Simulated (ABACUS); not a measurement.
K: band-structure run

System: K (Im-3m, 1 atom in the cell).
Method: Kohn-Sham DFT of a periodic cell, PBEsol, SPMS ONCV 1.0 PBE, no spin polarisation (ABACUS 3.10.1).

The structure derives from a Materials Project entry. It belongs to a series of runs on one base structure; here: bands on the converged density.

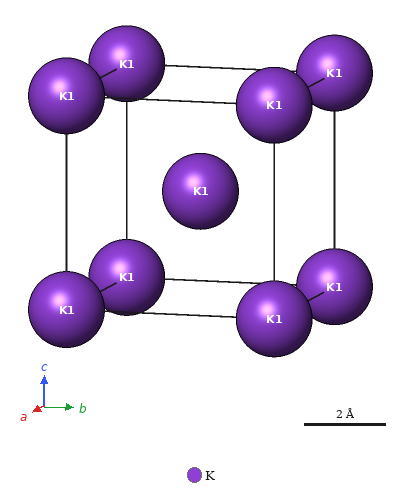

Figure 1. The input geometry (spheres-only view of the cell 2 times as large as that of the calculation, set on its symmetry axes, seen slightly off an axis; atoms are numbered from 1 in the order of the input).

**The input**
```
INPUT_PARAMETERS
suffix              K
calculation         nscf
basis_type          pw
pseudo_dir          ./
symmetry            -1
dft_functional      pbesol
ecutwfc             74.0
pseudo_rcut         10
nspin               1
nbands              15
ks_solver           dav
smearing_method     fd
smearing_sigma      0.00367493
scf_thr             1e-08
scf_nmax            100
mixing_type         broyden
mixing_beta         0.7
init_chg            file
pw_diag_thr         1e-07
out_band            1
kpar                4
```

**File STRU**
```
ATOMIC_SPECIES
K 39.0983 19_K_9_2.2_2.7_pbe_n_v1.0.upf

LATTICE_CONSTANT
1.8897261246

LATTICE_VECTORS
2.6975585167 2.6975585167 2.6975585167
-2.6975585167 2.6975585167 2.6975585167
-2.6975585167 -2.6975585167 2.6975585167

ATOMIC_POSITIONS
Direct

K
0.0
1
0.0000000000 0.0000000000 0.0000000000 1 1 1
```

**File KPT**
```
K_POINTS
8
Line
0.00000000 0.00000000 0.00000000 10 // G
-0.50000000 -0.50000000 -0.50000000 10 // H
0.00000000 0.00000000 -0.50000000 10 // N
0.00000000 0.00000000 0.00000000 10 // G
-0.25000000 0.25000000 -0.25000000 10 // P
-0.50000000 -0.50000000 -0.50000000 1 // H
-0.25000000 0.25000000 -0.25000000 10 // P
0.00000000 0.00000000 -0.50000000 1 // N
```

Launched with:
```bash
OMP_NUM_THREADS=1 mpirun -np 4 abacus > log
```

**Log**
```
ABACUS v3.10.1

               Atomic-orbital Based Ab-initio Computation at UStc

 ------------------------------------------------------------------------------------

 READING GENERAL INFORMATION
                           global_out_dir = OUT.K/
                           global_in_card = INPUT
                               pseudo_dir = ./
                              orbital_dir =
                                    DSIZE = 4
                                    GSIZE = 1

 READING UNITCELL INFORMATION
                                    ntype = 1
                  lattice constant (Bohr) = 1.88973
              lattice constant (Angstrom) = 1

 READING ATOM TYPE 1
                               atom label = K
                      L=0, number of zeta = 1
                      L=1, number of zeta = 1
                      L=2, number of zeta = 1
             number of atom for this type = 1

                        TOTAL ATOM NUMBER = 1
DIRECT COORDINATES
    atom                   x                   y                   z     mag                  vx                  vy                  vz
taud_K1            0.0000000000        0.0000000000        0.0000000000  0.0000        0.0000000000        0.0000000000        0.0000000000

                          Volume (Bohr^3) = 529.87
                             Volume (A^3) = 78.5185

 Lattice vectors: (Cartesian coordinate: in unit of a_0)
             +2.69756            +2.69756            +2.69756
             -2.69756            +2.69756            +2.69756
             -2.69756            -2.69756            +2.69756
 Reciprocal vectors: (Cartesian coordinate: in unit of 2 pi/a_0)
            +0.185353                  -0           +0.185353
            -0.185353           +0.185353                  -0
                   +0           -0.185353           +0.185353
 The esolver type has been set to : ksdft_pw

                PAO radial cut off (Bohr) = 10

 Read in pseudopotential file is 19_K_9_2.2_2.7_pbe_n_v1.0.upf
                     pseudopotential type = NC
          exchange-correlation functional = PBE
                 nonlocal core correction = 1
                        valence electrons = 9
                                     lmax = 2
                           number of zeta = 3
                     number of projectors = 6
                           L of projector = 0
                           L of projector = 0
                           L of projector = 1
                           L of projector = 1
                           L of projector = 2
                           L of projector = 2
 XC functional updated to : pbesol
          exchange-correlation functional = PBESOL
     initial pseudo atomic orbital number = 5

 SETUP THE ELECTRONS NUMBER
             electron number of element K = 9
       total electron number of element K = 9
            AUTOSET number of electrons:  = 9
                           occupied bands = 5
                                   NBANDS = 15
                                   NLOCAL = 9

%%%%%%%%%%%%%%%%%%%%%%%%%%%%%%%%%%%%%%%%%%%%%%%%%%%%%%%%%%%%%%%%%%%%%%%%%%%%%%%%%%%%%%%%%%%%%%%%%%%%%%%%%%
 Warning: the number of valence electrons in pseudopotential > 1 for K: [Ar] 4s1
 Pseudopotentials with additional electrons can yield (more) accurate outcomes, but may be less efficient.
 If you're confident that your chosen pseudopotential is appropriate, you can safely ignore this warning.
%%%%%%%%%%%%%%%%%%%%%%%%%%%%%%%%%%%%%%%%%%%%%%%%%%%%%%%%%%%%%%%%%%%%%%%%%%%%%%%%%%%%%%%%%%%%%%%%%%%%%%%%%%

 SETUP THE PLANE WAVE BASIS
 energy cutoff for charge/potential (unit:Ry) = 296
            fft grid for charge/potential = [ 50, 50, 50 ]
                        fft grid division = [ 1, 1, 1 ]
        big fft grid for charge/potential = [ 50, 50, 50 ]
                                     nbxx = 125000
                                     nrxx = 125000

 SETUP PLANE WAVES FOR CHARGE/POTENTIAL
                    number of plane waves = 45611
                         number of sticks = 1733

 PARALLEL PW FOR CHARGE/POTENTIAL
     PROC   COLUMNS(POT)             PW
        1           1733          45611
 --------------- sum -------------------
        1           1733          45611
                            number of |g| = 359
                                  max |g| = 26.7287
                                  min |g| = 0

----------- Double Check Mixing Parameters Begin ------------
mixing_type: broyden
mixing_beta: 0.7
mixing_gg0: 1
mixing_gg0_min: 0.1
mixing_ndim: 8
----------- Double Check Mixing Parameters End ------------

 SETUP K-POINTS
                                    nspin = 1
                                   nkstot = 62
K-POINTS DIRECT COORDINATES
 KPOINTS    DIRECT_X    DIRECT_Y    DIRECT_Z  WEIGHT
       1  0.00000000  0.00000000  0.00000000  1.0000
       2 -0.05000000 -0.05000000 -0.05000000  1.0000
       3 -0.10000000 -0.10000000 -0.10000000  1.0000
       4 -0.15000000 -0.15000000 -0.15000000  1.0000
       5 -0.20000000 -0.20000000 -0.20000000  1.0000
       6 -0.25000000 -0.25000000 -0.25000000  1.0000
       7 -0.30000000 -0.30000000 -0.30000000  1.0000
       8 -0.35000000 -0.35000000 -0.35000000  1.0000
       9 -0.40000000 -0.40000000 -0.40000000  1.0000
      10 -0.45000000 -0.45000000 -0.45000000  1.0000
      11 -0.50000000 -0.50000000 -0.50000000  1.0000
      12 -0.45000000 -0.45000000 -0.50000000  1.0000
      13 -0.40000000 -0.40000000 -0.50000000  1.0000
      14 -0.35000000 -0.35000000 -0.50000000  1.0000
      15 -0.30000000 -0.30000000 -0.50000000  1.0000
      16 -0.25000000 -0.25000000 -0.50000000  1.0000
      17 -0.20000000 -0.20000000 -0.50000000  1.0000
      18 -0.15000000 -0.15000000 -0.50000000  1.0000
      19 -0.10000000 -0.10000000 -0.50000000  1.0000
      20 -0.05000000 -0.05000000 -0.50000000  1.0000
      21  0.00000000  0.00000000 -0.50000000  1.0000
      22  0.00000000  0.00000000 -0.45000000  1.0000
      23  0.00000000  0.00000000 -0.40000000  1.0000
      24  0.00000000  0.00000000 -0.35000000  1.0000
      25  0.00000000  0.00000000 -0.30000000  1.0000
      26  0.00000000  0.00000000 -0.25000000  1.0000
      27  0.00000000  0.00000000 -0.20000000  1.0000
      28  0.00000000  0.00000000 -0.15000000  1.0000
      29  0.00000000  0.00000000 -0.10000000  1.0000
      30  0.00000000  0.00000000 -0.05000000  1.0000
[... 32 further k points ...]

           k-point number in this process = 16
       minimum distributed K point number = 15

[... K-POINTS CARTESIAN COORDINATES: 16 rows ...]

[... K-POINTS DIRECT COORDINATES: 16 rows ...]

 SETUP PLANE WAVES FOR WAVE FUNCTIONS
     energy cutoff for wavefunc (unit:Ry) = 74
              fft grid for wave functions = [ 50, 50, 50 ]
                    number of plane waves = 6963
                         number of sticks = 487

 PARALLEL PW FOR WAVE FUNCTIONS
     PROC   COLUMNS(POT)             PW
        1            487           6963
 --------------- sum -------------------
        1            487           6963

 SETUP NONLOCAL PSEUDOPOTENTIALS IN PLANE WAVE BASIS
 K non-local projectors:
 projector 1 L=0
 projector 2 L=0
 projector 3 L=1
 projector 4 L=1
 projector 5 L=2
 projector 6 L=2
      TOTAL NUMBER OF NONLOCAL PROJECTORS = 18

 Init Non-Local PseudoPotential table :
 Init Non-Local-Pseudopotential done.

                                     npwx = 5721

 Make real space PAO into reciprocal space.
       max mesh points in Pseudopotential = 1001
     dq(describe PAO in reciprocal space) = 0.01
                                    max q = 1037

 number of pseudo atomic orbitals for K is 3
WARNING: norm of atomic wavefunction # 3 of atomic type K is 0.990335, renormalized

 -------------------------------------------
 NONSELF-CONSISTENT
 -------------------------------------------
                                 init_chg = file
 try to read charge from file
 Read in the charge density: OUT.K//K-CHARGE-DENSITY.restart

 PW ALGORITHM --------------- ION=   1  ELEC=   1--------------------------------

 k(1/62) Iter steps (avg)=13 threshold=1e-07
 k(2/62) Iter steps (avg)=13 threshold=1e-07
 k(3/62) Iter steps (avg)=14 threshold=1e-07
 k(4/62) Iter steps (avg)=14 threshold=1e-07
 k(5/62) Iter steps (avg)=15 threshold=1e-07
 k(6/62) Iter steps (avg)=15 threshold=1e-07
 k(7/62) Iter steps (avg)=13 threshold=1e-07
 k(8/62) Iter steps (avg)=13 threshold=1e-07
 k(9/62) Iter steps (avg)=13 threshold=1e-07
 k(10/62) Iter steps (avg)=14 threshold=1e-07
 k(11/62) Iter steps (avg)=14 threshold=1e-07
 k(12/62) Iter steps (avg)=14 threshold=1e-07
 k(13/62) Iter steps (avg)=13 threshold=1e-07
 k(14/62) Iter steps (avg)=13 threshold=1e-07
 k(15/62) Iter steps (avg)=14 threshold=1e-07
 k(16/62) Iter steps (avg)=14 threshold=1e-07
[... levels at 16 k points of this process ...]

 Density error is 0.00000000000
                          Error Threshold = 1.00000000000e-07
----------------------------------------------------------
     Energy           Rydberg                 eV
----------------------------------------------------------
 E_KohnSham     -59.5898901272       -810.7620489233
 E_KS(sigma->0) -59.5894801111       -810.7564703683
 E_Harris       -59.5898901272       -810.7620489233
 E_band         -10.6413851470       -144.7834726117
 E_one_elec     -37.6579858351       -512.3631825610
 E_Hartree      19.2870686439        262.4140312746
 E_xc           -12.3050170118       -167.4183453474
 E_Ewald        -28.9131358920       -393.3833951796
 E_entropy(-TS) -0.0008200322        -0.0111571099
 E_descf        0.0000000000         0.0000000000
 E_exx          0.0000000000         0.0000000000
 E_Fermi        0.1514065598         2.0599919281
----------------------------------------------------------

 charge density convergence is achieved
 final etot is -810.76204892 eV
 EFERMI = 2.0599919281 eV

 STATE ENERGY(eV) AND OCCUPATIONS    NSPIN == 1
 1/16 kpoint (Cartesian) = 0.0000 0.0000 0.0000 (5721 pws)
       1       -30.5460      0.0322581
       2       -14.0327      0.0322581
       3       -14.0327      0.0322581
       4       -14.0327      0.0322581
       5      -0.551715      0.0322581
       6        5.74835    2.96478e-34
       7        5.74835    2.96478e-34
       8        5.74835    2.96478e-34
       9        6.61970    8.00718e-42
      10        6.61970    8.00718e-42
      11        9.20319    2.90783e-64
      12        9.20319    2.90783e-64
      13        9.20319    2.90782e-64
      14        11.0022    6.87869e-80
      15        11.0022    6.87868e-80

 2/16 kpoint (Cartesian) = 0.0000 0.0000 -0.018535 (5654 pws)
       1       -30.5459      0.0322581
       2       -14.0344      0.0322581
       3       -14.0336      0.0322581
       4       -14.0336      0.0322581
       5      -0.492660      0.0322581
       6        5.67655    1.24616e-33
       7        5.67655    1.24616e-33
       8        5.78395    1.45473e-34
       9        6.41196    5.10431e-40
      10        6.66870    3.00548e-42
      11        9.35433    1.41521e-65
      12        9.35433    1.41519e-65
      13        9.36843    1.06734e-65
      14        10.3855    1.56258e-74
      15        10.8840    7.32022e-79

 3/16 kpoint (Cartesian) = 0.0000 0.0000 -0.037071 (5662 pws)
       1       -30.5454      0.0322581
       2       -14.0393      0.0322581
       3       -14.0362      0.0322581
       4       -14.0362      0.0322581
       5      -0.317113      0.0322581
       6        5.49972    4.28081e-32
       7        5.49972    4.28081e-32
       8        5.88946    1.76323e-35
       9        5.93630    6.90937e-36
      10        6.80816    1.84736e-43
      11        9.38551    7.58579e-66
      12        9.70272    1.33267e-68
      13        9.75297    4.87809e-69
      14        9.75297    4.87808e-69
      15        10.5883    2.70649e-76

 4/16 kpoint (Cartesian) = 0.0000 0.0000 -0.055606 (5670 pws)
       1       -30.5448      0.0322581
       2       -14.0461      0.0322581
       3       -14.0404      0.0322581
       4       -14.0404      0.0322581
       5     -0.0298818      0.0322581
       6        5.28897    2.89783e-30
       7        5.28897    2.89783e-30
       8        5.38451    4.28819e-31
       9        6.06083    5.72523e-37
      10        7.00041    3.95099e-45
      11        8.42239    1.76011e-57
      12        10.0022    3.34050e-71
      13        10.0022    3.34015e-71
      14        10.0132    2.67922e-71
      15        10.5162    1.14443e-75

 5/16 kpoint (Cartesian) = 0.0000 0.0000 -0.074141 (5670 pws)
       1       -30.5440      0.0322581
       2       -14.0537      0.0322581
       3       -14.0458      0.0322581
       4       -14.0458      0.0322581
       5       0.361041      0.0322581
       6        4.84906    1.91926e-26
       7        5.09644    1.36272e-28
       8        5.09644    1.36272e-28
       9        6.29058    5.78329e-39
      10        7.00739    3.43643e-45
      11        7.78835    5.65927e-52
      12        9.59600    1.12643e-67
      13        9.59600    1.12642e-67
      14        10.2528    2.22292e-73
      15        11.1711    2.34805e-81

 6/16 kpoint (Cartesian) = 0.0000 0.0000 -0.092676 (5690 pws)
       1       -30.5431      0.0322581
       2       -14.0605      0.0322581
       3       -14.0518      0.0322581
       4       -14.0518      0.0322581
       5       0.843982      0.0322581
       6        4.36945    2.81144e-22
       7        4.94850    2.62639e-27
       8        4.94850    2.62639e-27
       9        6.42844    3.67061e-40
      10        6.56664    2.31410e-41
      11        7.86532    1.21392e-52
      12        9.12680    1.34006e-63
      13        9.12680    1.34006e-63
      14        10.4372    5.56343e-75
      15        11.9550    3.64640e-88

[... levels at 10 further k points ...]

 --------------------------------------------
 !FINAL_ETOT_IS -810.7620489232618 eV
 --------------------------------------------

 Output bands in file: OUT.K/BANDS_1.dat
```

**Key numbers**

- outcome: converged
- space group (tolerance 0.01 Å): Im-3m (229)
- electrons treated: 9
- Fermi energy of the self-consistent step: 1.532 eV
- hardware: 4 threads of Intel Xeon (Sapphire Rapids), 16 GiB of memory available, shared host
- wall time: 7.3 s (CPU time 29 s)
- peak memory: 0.44 GiB
